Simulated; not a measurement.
# GaN (P6_3mc): the host for defect calculations, part 2 of 3

Aim: the runs on the perfect crystal GaN (P6_3mc) that a defect calculation needs first.

Plane-wave PAW DFT, r2SCAN; relaxation of the host's cell and atoms; PAW set soft_1 (the session's first sound run).

So far. Step 3 (Dielectric tensors of the host): The principal values of the electronic dielectric tensor are 5.83, 5.83 and 6.02. The principal values of the static dielectric tensor are 10.10, 10.10 and 11.19.

## (4) Defect free supercell relaxed in its symmetry

This step: plane-wave PAW DFT, r2SCAN; relaxation of the defect-free supercell in its symmetry; PAW set soft_1.

System of this step: GaN (P6_3mc). The cell holds 72 atoms: 36 Ga and 36 N. Its edges and angles: a = 9.550 Å, b = 9.550 Å, c = 10.368 Å, α = 90.0°, β = 90.0°, γ = 120.0°.

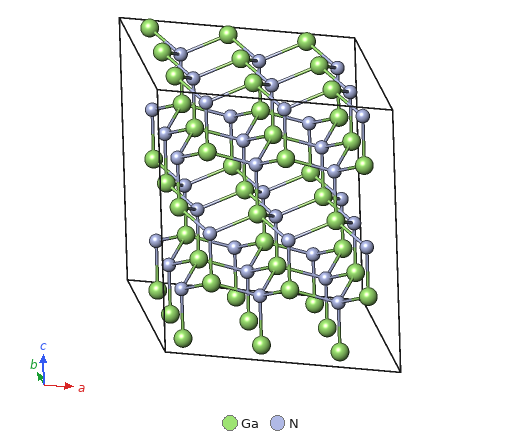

The cell of this step (gallium green, nitrogen light blue). Some periodic images of atoms are drawn too.

pristine.symmetric/input.yaml reads:

```yaml
crystal:
  lattice:
    - [9.5498178172, 0.0, 0.0]
    - [-4.7749089086, 8.2703848312, 0.0]
    - [0.0, 0.0, 10.3676634614]
  atoms:
    - { symbol: Ga, position: [0.2222222222, 0.1111111111, 0.2495531182] }
    - { symbol: Ga, position: [0.1111111111, 0.2222222222, 0.4995531182] }
    - { symbol: "N", position: [0.2222222222, 0.1111111111, 0.4379468818] }
    - { symbol: "N", position: [0.1111111111, 0.2222222222, 0.1879468818] }
    - { symbol: Ga, position: [0.2222222222, 0.1111111111, 0.7495531182] }
    - { symbol: Ga, position: [0.1111111111, 0.2222222222, 0.9995531182] }
    - { symbol: "N", position: [0.2222222222, 0.1111111111, 0.9379468818] }
    - { symbol: "N", position: [0.1111111111, 0.2222222222, 0.6879468818] }
    - { symbol: Ga, position: [0.2222222222, 0.4444444444, 0.2495531182] }
    - { symbol: Ga, position: [0.1111111111, 0.5555555556, 0.4995531182] }
    - { symbol: "N", position: [0.2222222222, 0.4444444444, 0.4379468818] }
    - { symbol: "N", position: [0.1111111111, 0.5555555556, 0.1879468818] }
    - { symbol: Ga, position: [0.2222222222, 0.4444444444, 0.7495531182] }
    - { symbol: Ga, position: [0.1111111111, 0.5555555556, 0.9995531182] }
    - { symbol: "N", position: [0.2222222222, 0.4444444444, 0.9379468818] }
    - { symbol: "N", position: [0.1111111111, 0.5555555556, 0.6879468818] }
    - { symbol: Ga, position: [0.2222222222, 0.7777777778, 0.2495531182] }
    - { symbol: Ga, position: [0.1111111111, 0.8888888889, 0.4995531182] }
    - { symbol: "N", position: [0.2222222222, 0.7777777778, 0.4379468818] }
    - { symbol: "N", position: [0.1111111111, 0.8888888889, 0.1879468818] }
    - { symbol: Ga, position: [0.2222222222, 0.7777777778, 0.7495531182] }
    - { symbol: Ga, position: [0.1111111111, 0.8888888889, 0.9995531182] }
    - { symbol: "N", position: [0.2222222222, 0.7777777778, 0.9379468818] }
    - { symbol: "N", position: [0.1111111111, 0.8888888889, 0.6879468818] }
    - { symbol: Ga, position: [0.5555555556, 0.1111111111, 0.2495531182] }
    - { symbol: Ga, position: [0.4444444444, 0.2222222222, 0.4995531182] }
    - { symbol: "N", position: [0.5555555556, 0.1111111111, 0.4379468818] }
    - { symbol: "N", position: [0.4444444444, 0.2222222222, 0.1879468818] }
    - { symbol: Ga, position: [0.5555555556, 0.1111111111, 0.7495531182] }
    - { symbol: Ga, position: [0.4444444444, 0.2222222222, 0.9995531182] }
    - { symbol: "N", position: [0.5555555556, 0.1111111111, 0.9379468818] }
    - { symbol: "N", position: [0.4444444444, 0.2222222222, 0.6879468818] }
    - { symbol: Ga, position: [0.5555555556, 0.4444444444, 0.2495531182] }
    - { symbol: Ga, position: [0.4444444444, 0.5555555556, 0.4995531182] }
    - { symbol: "N", position: [0.5555555556, 0.4444444444, 0.4379468818] }
    - { symbol: "N", position: [0.4444444444, 0.5555555556, 0.1879468818] }
    - { symbol: Ga, position: [0.5555555556, 0.4444444444, 0.7495531182] }
    - { symbol: Ga, position: [0.4444444444, 0.5555555556, 0.9995531182] }
    - { symbol: "N", position: [0.5555555556, 0.4444444444, 0.9379468818] }
    - { symbol: "N", position: [0.4444444444, 0.5555555556, 0.6879468818] }
    - { symbol: Ga, position: [0.5555555556, 0.7777777778, 0.2495531182] }
    - { symbol: Ga, position: [0.4444444444, 0.8888888889, 0.4995531182] }
    - { symbol: "N", position: [0.5555555556, 0.7777777778, 0.4379468818] }
    - { symbol: "N", position: [0.4444444444, 0.8888888889, 0.1879468818] }
    - { symbol: Ga, position: [0.5555555556, 0.7777777778, 0.7495531182] }
    - { symbol: Ga, position: [0.4444444444, 0.8888888889, 0.9995531182] }
    - { symbol: "N", position: [0.5555555556, 0.7777777778, 0.9379468818] }
    - { symbol: "N", position: [0.4444444444, 0.8888888889, 0.6879468818] }
    - { symbol: Ga, position: [0.8888888889, 0.1111111111, 0.2495531182] }
    - { symbol: Ga, position: [0.7777777778, 0.2222222222, 0.4995531182] }
    - { symbol: "N", position: [0.8888888889, 0.1111111111, 0.4379468818] }
    - { symbol: "N", position: [0.7777777778, 0.2222222222, 0.1879468818] }
    - { symbol: Ga, position: [0.8888888889, 0.1111111111, 0.7495531182] }
    - { symbol: Ga, position: [0.7777777778, 0.2222222222, 0.9995531182] }
    - { symbol: "N", position: [0.8888888889, 0.1111111111, 0.9379468818] }
    - { symbol: "N", position: [0.7777777778, 0.2222222222, 0.6879468818] }
    - { symbol: Ga, position: [0.8888888889, 0.4444444444, 0.2495531182] }
    - { symbol: Ga, position: [0.7777777778, 0.5555555556, 0.4995531182] }
    - { symbol: "N", position: [0.8888888889, 0.4444444444, 0.4379468818] }
    - { symbol: "N", position: [0.7777777778, 0.5555555556, 0.1879468818] }
    - { symbol: Ga, position: [0.8888888889, 0.4444444444, 0.7495531182] }
    - { symbol: Ga, position: [0.7777777778, 0.5555555556, 0.9995531182] }
    - { symbol: "N", position: [0.8888888889, 0.4444444444, 0.9379468818] }
    - { symbol: "N", position: [0.7777777778, 0.5555555556, 0.6879468818] }
    - { symbol: Ga, position: [0.8888888889, 0.7777777778, 0.2495531182] }
    - { symbol: Ga, position: [0.7777777778, 0.8888888889, 0.4995531182] }
    - { symbol: "N", position: [0.8888888889, 0.7777777778, 0.4379468818] }
    - { symbol: "N", position: [0.7777777778, 0.8888888889, 0.1879468818] }
    - { symbol: Ga, position: [0.8888888889, 0.7777777778, 0.7495531182] }
    - { symbol: Ga, position: [0.7777777778, 0.8888888889, 0.9995531182] }
    - { symbol: "N", position: [0.8888888889, 0.7777777778, 0.9379468818] }
    - { symbol: "N", position: [0.7777777778, 0.8888888889, 0.6879468818] }
basis:
  ecutwfc: 500
  xc_grid: 2
hamiltonian:
  xc: r2scan
  pseudopotentials: { kind: paw, paw: { folder: soft_1 } }
kpoints:
  mp_grid: { grid: [1, 1, 1] }
scf:
  occupations: { method: fermi_dirac, width: 0.01 }
  max_iter: 100
  lower_state_search: "off"
output:
  forces: true
relax:
  f_tol: 0.015
  max_steps: 60
  escape_saddle: false
checkpoint:
  write: "../pristine.symmetric.run"
  compress: false
  write_wavefunctions: false
  write_every: 100000
```

Started as:

```sh
$ dft run input.yaml --threads 32 --pin off --max-ram 84787MiB --backend cuda --events-out ev --progress --plain --runs-dir out --max-vram 78GiB
```

Numbers of over 12 decimals in the logs are rounded to 6 here.

The program printed:

```text
[...]
device memory: the entry about to start is reckoned to put 3.9 GiB on a device that reports 174.4 GiB free (of which the cap on the GPU budget leaves the run 78.0 GiB)
GPU FFT provider: cuFFT
GPU libraries: cuBLAS 13.8.1, cuFFT 12.4.0, cuSOLVER 12.3.2
GPU matrix products: emulated (plane waves: as basis.precision tells), large ones in fixed point in workspaces of 1.00 GiB
Crystal: 72 atoms, lattice volume = 818.845 Å³
Basis set: ecut = 500 eV, 20899 PW (Γ), exchange–correlation on 144×144×160 points (8 copies of the dense FFT grid, shifted against one another)
Bands: 396, of which v1, the nominal top of the filled ones, is band 324 counted from 1 (323 counted from 0)
Symmetry: 216 space group operations
[...]
k-points: 1
[...]
GPU buffer pool allocated for 414720 grid points (all kernels)
GPU transforms: local potential: pruned to the plane-wave sphere, on 72×72×75; band sums: pruned to the plane-wave sphere, on 72×72×80
[...]
SCF iter   1: F=-150310.483914 eV  HF=-150363.777484 eV  |Δ(HF+E_count)|=         —  Δρ=1.19e-1  dr2=9.52e1  dr2_τ=1.11e1  Hψ=1270
[...]
SCF iter   3: F=-150344.687752 eV  HF=-150344.939702 eV  |Δ(HF+E_count)|=    1.48e0  Δρ=1.83e-2  dr2=2.06e0  dr2_τ=1.35e-1  Hψ=336
automatic band count: iteration 3 solves 375 bands in place of 396: the levels show a gap, and the empty bands left out lie too high to hold charge; the band table lists the bands solved (type scf.n_extra_bands for more)
SCF iter   4: F=-150344.882125 eV  HF=-150344.857988 eV  |Δ(HF+E_count)|=   8.17e-2  Δρ=3.39e-3  dr2=6.76e-2  dr2_τ=3.21e-3  Hψ=660
[...]
SCF iter   8: F=-150344.893507 eV  HF=-150344.893506 eV  |Δ(HF+E_count)|=   3.50e-5  Δρ=1.96e-5  dr2=3.16e-6  dr2_τ=8.25e-8  Hψ=1352
SCF 1 converged in 8 iterations: F = -150344.893507 eV  dr2 = 3.16e-6
[...]
relax step   1: F+E_penalty+E_count = -150344.89350704 eV  Δ(F+E_penalty+E_count) = +0.000e0 eV  max|allowed force component| = 1.639e-2 eV/Å  Δτ_max = 0.0000 Å  (8 SCF iters, dr2 threshold 5.63e-6 eV, accepted)
[...]
SCF iter   4: F=-150344.893715 eV  HF=-150344.893715 eV  |Δ(HF+E_count)|=   1.67e-7  Δρ=2.16e-6  dr2=3.38e-8  dr2_τ=1.71e-9  Hψ=1307
SCF 2 converged in 4 iterations: F = -150344.893715 eV  dr2 = 3.38e-8
relax step   2: F+E_penalty+E_count = -150344.89371511 eV  Δ(F+E_penalty+E_count) = -2.081e-4 eV  max|allowed force component| = 1.150e-2 eV/Å  Δτ_max = 0.0002 Å  (4 SCF iters, accepted)
[...]
SCF iter   2: F=-150344.893715 eV  HF=-150344.893715 eV  |Δ(HF+E_count)|=   1.05e-9  Δρ=1.36e-6  dr2=1.35e-8  dr2_τ=2.71e-10  Hψ=1045
SCF 3 converged in 2 iterations: F = -150344.893715 eV  dr2 = 1.35e-8
SCF converged after 2 iterations
Free energy (F): -150344.893715 eV
[...]
Internal energy: -150344.893715 eV  (E = F + TS)
E sigma→0 (E₀):  -150344.893715 eV
Fermi energy:    10.709104 eV
[...]
--- Forces (eV/Å), atoms counted from 1 ---
  atom   1  Ga    -0.00000000    -0.00000000     0.01176025
  atom   2  Ga    -0.00000000     0.00000000     0.01176025
  atom   3  N     -0.00000000     0.00000000    -0.01125823
  atom   4  N      0.00000000     0.00000000    -0.01125823
  atom   5  Ga    -0.00000000     0.00000000     0.01176025
  atom   6  Ga    -0.00000000     0.00000000     0.01176025
  [... 66 more lines of this table ...]
  max |Σ_I F_I| component: 1.81e-2 eV/Å
--- Relaxed structure (2 steps of the walk, 2 accepted, 0 SCFs on fresh bases) ---
  F+E_penalty+E_count = -150344.89371511 eV   max|allowed force component| = 1.150e-2 eV/Å
  atoms:
    - { symbol: Ga, position: [0.222222, 0.111111, 0.249573] }
    - { symbol: Ga, position: [0.111111, 0.222222, 0.499573] }
    - { symbol: N, position: [0.222222, 0.111111, 0.437927] }
    - { symbol: N, position: [0.111111, 0.222222, 0.187927] }
    - { symbol: Ga, position: [0.222222, 0.111111, 0.749573] }
    - { symbol: Ga, position: [0.111111, 0.222222, 0.999573] }
  [... 66 more lines of this table ...]
```

Wall time 1.9 s (1 × NVIDIA GB200 with 32 threads of Arm Neoverse V2, shared host); peak memory 1.2 GiB; 6.1 s of CPU time.

No atom moved by 0.005 Å in the relaxation.

## (5) Defect free supercell relaxed from displaced atoms

This step: plane-wave PAW DFT, r2SCAN; relaxation of the defect-free supercell from random displacements, a test of the host's stability; PAW set soft_1.

pristine.rattled/input.yaml, as its differences from pristine.symmetric/input.yaml of step 4:

```diff
@@ -94,6 +94,6 @@
   f_tol: 0.015
-  max_steps: 60
-  escape_saddle: false
+  max_steps: 120
+  random_displacement: { amplitude: 0.06, seed: 3911 }
 checkpoint:
-  write: "../pristine.symmetric.run"
+  write: "../pristine.rattled.run"
   compress: false
```

The program printed:

```text
[...]
Crystal: 72 atoms, lattice volume = 818.845 Å³
Basis set: ecut = 500 eV, 20899 PW (Γ), exchange–correlation on 144×144×160 points (8 copies of the dense FFT grid, shifted against one another)
Bands: 396, of which v1, the nominal top of the filled ones, is band 324 counted from 1 (323 counted from 0)
Symmetry: 1 space group operations
k-points: 1
[...]
SCF iter   1: F=-150307.108716 eV  HF=-150361.349231 eV  |Δ(HF+E_count)|=         —  Δρ=1.20e-1  dr2=9.63e1  dr2_τ=1.13e1  Hψ=1281
[...]
SCF iter   3: F=-150342.024338 eV  HF=-150342.270490 eV  |Δ(HF+E_count)|=    1.50e0  Δρ=1.83e-2  dr2=2.06e0  dr2_τ=1.35e-1  Hψ=336
[...]
SCF 1 converged in 9 iterations: F = -150342.221130 eV  dr2 = 2.04e-6
[...]
relax step   1: F+E_penalty+E_count = -150342.22112963 eV  Δ(F+E_penalty+E_count) = +0.000e0 eV  max|allowed force component| = 2.146e0 eV/Å  Δτ_max = 0.0000 Å  (9 SCF iters, dr2 threshold 5.63e-6 eV, accepted)
[...]
relax step   2: F+E_penalty+E_count = -150344.26322091 eV  Δ(F+E_penalty+E_count) = -2.042e0 eV  max|allowed force component| = 1.056e0 eV/Å  Δτ_max = 0.0709 Å  (7 SCF iters, dr2 threshold 1.00e-4 eV, accepted)
relax step   3: F+E_penalty+E_count = -150344.89374559 eV  Δ(F+E_penalty+E_count) = -6.305e-1 eV  max|allowed force component| = 1.522e-2 eV/Å  Δτ_max = 0.0500 Å  (6 SCF iters, dr2 threshold 6.97e-5 eV, accepted)
relax step   4: F+E_penalty+E_count = -150344.89376246 eV  Δ(F+E_penalty+E_count) = -1.686e-5 eV  max|allowed force component| = 1.518e-2 eV/Å  Δτ_max = 0.0000 Å  (4 SCF iters, accepted)
[...]
SCF iter   2: F=-150344.891541 eV  HF=-150344.891546 eV  |Δ(HF+E_count)|=   7.69e-5  Δρ=1.02e-4  dr2=2.96e-5  dr2_τ=4.03e-7  Hψ=742
[...]
SCF iter   5: F=-150344.893890 eV  HF=-150344.893890 eV  |Δ(HF+E_count)|=   2.32e-8  Δρ=2.24e-6  dr2=4.14e-8  dr2_τ=2.34e-9  Hψ=1295
SCF 5 converged in 5 iterations: F = -150344.893890 eV  dr2 = 4.14e-8
relax step   5: F+E_penalty+E_count = -150344.89388996 eV  Δ(F+E_penalty+E_count) = -1.275e-4 eV  max|allowed force component| = 2.660e-4 eV/Å  Δτ_max = 0.0014 Å  (5 SCF iters, accepted)
[...]
SCF iter   1: F=-150344.893890 eV  HF=-150344.893890 eV  |Δ(HF+E_count)|=         —  Δρ=2.24e-6  dr2=4.15e-8  dr2_τ=2.35e-9  Hψ=1509
[...]
SCF iter   2: F=-150344.893890 eV  HF=-150344.893890 eV  |Δ(HF+E_count)|=   1.54e-9  Δρ=1.36e-6  dr2=1.57e-8  dr2_τ=4.07e-10  Hψ=1047
SCF 6 converged in 2 iterations: F = -150344.893890 eV  dr2 = 1.57e-8
SCF converged after 2 iterations
Free energy (F): -150344.893890 eV
[...]
Internal energy: -150344.893890 eV  (E = F + TS)
E sigma→0 (E₀):  -150344.893890 eV
Fermi energy:    10.709475 eV
[...]
--- Forces (eV/Å), atoms counted from 1 ---
  atom   1  Ga     0.00001462     0.00004783     0.00023408
  atom   2  Ga    -0.00000246    -0.00005592     0.00024847
  atom   3  N      0.00006533    -0.00005924     0.00027951
  atom   4  N      0.00005604    -0.00003248     0.00013594
  atom   5  Ga     0.00001528    -0.00009094     0.00024819
  atom   6  Ga     0.00006124     0.00014992     0.00019063
  [... 66 more lines of this table ...]
  max |Σ_I F_I| component: 1.53e-2 eV/Å
--- Relaxed structure (5 steps of the walk, 5 accepted, 0 SCFs on fresh bases) ---
  F+E_penalty+E_count = -150344.89388996 eV   max|allowed force component| = 2.660e-4 eV/Å
  atoms:
    - { symbol: Ga, position: [0.222543, 0.110686, 0.249469] }
    - { symbol: Ga, position: [0.111432, 0.221796, 0.499470] }
    - { symbol: N, position: [0.222543, 0.110686, 0.437730] }
    - { symbol: N, position: [0.111432, 0.221797, 0.187731] }
    - { symbol: Ga, position: [0.222543, 0.110687, 0.749469] }
    - { symbol: Ga, position: [0.111432, 0.221796, 0.999469] }
  [... 66 more lines of this table ...]
```

Wall time 3.2 s (1 × NVIDIA GB200 with 32 threads); peak memory 1.2 GiB.

The steps of the relaxation:

| step | energy less that of the first step (eV) | largest force component (eV/Å) |
| --- | --- | --- |
| 1 | 0.0000 | 2.1455 |
| 2 | -2.0421 | 1.0560 |
| 3 | -2.6726 | 0.0152 |
| 4 | -2.6726 | 0.0152 |
| 5 | -2.6728 | 0.0003 |

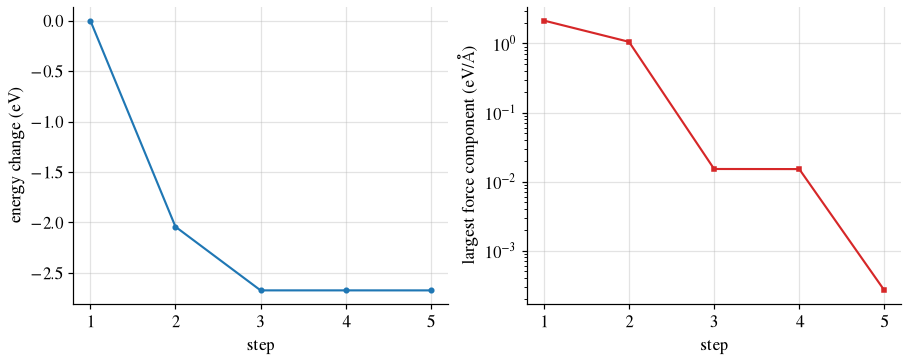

Energy and largest force along the relaxation.

The relaxation ends 37 meV an atom lower than the displaced start, with a largest force component of 2.7e-4 eV/Å.

## (6) Host on a dense mesh

This step: plane-wave PAW DFT, r2SCAN; single point of the defect-free host, a test of the k-point sampling; PAW set soft_1.

System of this step: GaN (P6_3mc). The structure is hexagonal, space group P6_3mc (No. 186). Conventional cell: a = 3.183 Å, b = 3.183 Å, c = 5.184 Å, α = 90.00°, β = 90.00°, γ = 120.00°. Nearest to Ga lie 4 N at 1.95 Å. Nearest to N lie 4 Ga at 1.95 Å. Farther neighbours and most contacts between anions are not listed.

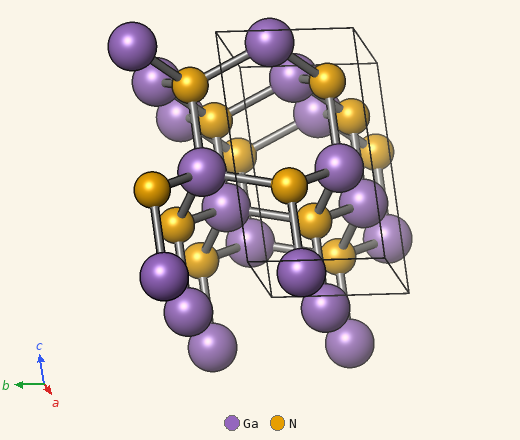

The cell of this step (gallium purple, nitrogen orange). 3×2×1 cells are drawn. Some periodic images of atoms are drawn too.

dense/input.yaml reads:

```yaml
crystal:
  lattice:
    - [3.1832726057, 0.0, 0.0]
    - [-1.5916363029, 2.7567949437, 0.0]
    - [0.0, 0.0, 5.1838317307]
  atoms:
    - { symbol: Ga, position: [0.6666666667, 0.3333333333, 0.4991062363] }
    - { symbol: Ga, position: [0.3333333333, 0.6666666667, 0.9991062363] }
    - { symbol: "N", position: [0.6666666667, 0.3333333333, 0.8758937637] }
    - { symbol: "N", position: [0.3333333333, 0.6666666667, 0.3758937637] }
basis:
  ecutwfc: 500
  xc_grid: 2
hamiltonian:
  xc: r2scan
  pseudopotentials: { kind: paw, paw: { folder: soft_1 } }
kpoints:
  mp_grid: { grid: [10, 10, 6] }
scf:
  occupations: { method: fermi_dirac, width: 0.01 }
  max_iter: 100
  lower_state_search: "off"
checkpoint:
  write: "../dense.run"
  compress: false
  write_wavefunctions: false
  write_every: 100000
```

The program printed:

```text
[...]
GPU FFT provider: cuFFT
GPU libraries: cuBLAS 13.8.1, cuFFT 12.4.0, cuSOLVER 12.3.2
[...]
Crystal: 4 atoms, lattice volume = 45.491 Å³
Basis set: ecut = 500 eV, 1129 PW (Γ), exchange–correlation on 48×48×80 points (8 copies of the dense FFT grid, shifted against one another)
Bands: 22, of which v1, the nominal top of the filled ones, is band 18 counted from 1 (17 counted from 0)
Symmetry: 12 space group operations
[...]
k-points: 56 of 600 (time reversal used)
[...]
GPU buffer pool allocated for 23040 grid points (all kernels)
GPU transforms: local potential and band sums: pruned to the plane-wave sphere, on 24×24×40
[...]
SCF iter   1: F=-8351.002026 eV  HF=-8353.742503 eV  |Δ(HF+E_count)|=         —  Δρ=1.16e-1  dr2=4.96e0  dr2_τ=5.78e-1  Hψ=5135
[...]
SCF iter   9: F=-8352.780591 eV  HF=-8352.780591 eV  |Δ(HF+E_count)|=   5.95e-8  Δρ=5.59e-6  dr2=1.19e-8  dr2_τ=2.03e-10  Hψ=2530
SCF 1 converged in 9 iterations: F = -8352.780591 eV  dr2 = 1.19e-8
[...]
SCF converged after 9 iterations
Free energy (F): -8352.780591 eV
[...]
Internal energy: -8352.780591 eV  (E = F + TS)
E sigma→0 (E₀):  -8352.780591 eV
Fermi energy:    10.649773 eV
[...]
```

It took 1.2 s on 1 × NVIDIA GB200 with 32 threads; peak memory 1 GiB; 2.5 s of CPU time.

## (7) Defect free supercell at the zone centre

System of this step: GaN (P6_3mc). The cell holds 72 atoms: 36 Ga and 36 N. Cell: a = 9.550 Å, b = 9.550 Å, c = 10.368 Å, α = 90.0°, β = 90.0°, γ = 120.0°.

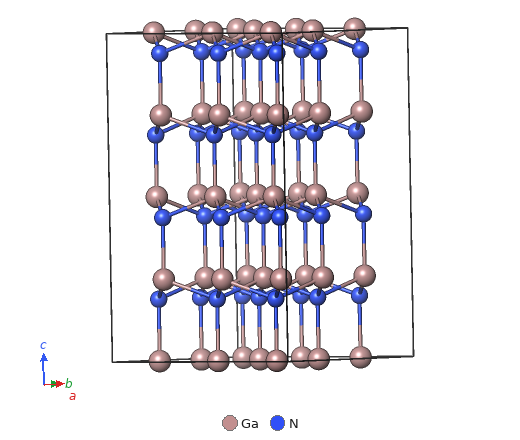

The cell of this step (gallium pink, nitrogen blue). Some periodic images of atoms are drawn too.

pristine.sampling_gamma/input.yaml, as its differences from pristine.rattled/input.yaml of step 5:

```diff
@@ -90,10 +90,4 @@
   lower_state_search: "off"
-output:
-  forces: true
-relax:
-  f_tol: 0.015
-  max_steps: 120
-  random_displacement: { amplitude: 0.06, seed: 3911 }
 checkpoint:
-  write: "../pristine.rattled.run"
+  write: "../pristine.sampling_gamma.run"
   compress: false
```

The program printed:

```text
[...]
GPU FFT provider: cuFFT
GPU libraries: cuBLAS 13.8.1, cuFFT 12.4.0, cuSOLVER 12.3.2
[...]
Crystal: 72 atoms, lattice volume = 818.845 Å³
Basis set: ecut = 500 eV, 20899 PW (Γ), exchange–correlation on 144×144×160 points (8 copies of the dense FFT grid, shifted against one another)
Bands: 396, of which v1, the nominal top of the filled ones, is band 324 counted from 1 (323 counted from 0)
Symmetry: 216 space group operations
[...]
k-points: 1
[...]
GPU buffer pool allocated for 414720 grid points (all kernels)
[...]
SCF iter   1: F=-150310.483929 eV  HF=-150363.777484 eV  |Δ(HF+E_count)|=         —  Δρ=1.19e-1  dr2=9.52e1  dr2_τ=1.11e1  Hψ=1270
[...]
SCF iter  10: F=-150344.893507 eV  HF=-150344.893507 eV  |Δ(HF+E_count)|=   6.98e-8  Δρ=6.96e-7  dr2=3.77e-9  dr2_τ=1.96e-10  Hψ=707
SCF 1 converged in 10 iterations: F = -150344.893507 eV  dr2 = 3.77e-9
[...]
SCF converged after 10 iterations
Free energy (F): -150344.893507 eV
[...]
Internal energy: -150344.893507 eV  (E = F + TS)
E sigma→0 (E₀):  -150344.893507 eV
Fermi energy:    10.708950 eV
[...]
```

Wall time 1.3 s (1 × NVIDIA GB200 with 32 threads); peak memory 1.2 GiB; 3 s of CPU time.

[end of part 2 of 3]

[Logs are printed without paths, hosts, clocks, repeated set-up lines and the standing remarks that a program may print on its own settings, such as how far it seeks lower states.]

[Hosts, paths, dates, database ids (printed as entryN), source tags and the programs' standing remarks are cut or masked in the printed files.]

[Runs of the host that timed out are not shown.]

[For some hosts the program warned that the k-mesh of the response run may be too coarse for force constants and the static dielectric constant; such warnings are not always shown.]

[The program warned that the k-mesh of a response run behind this text may be too coarse: force constants, and the static dielectric constant and all else formed from them, are not shown converged.]
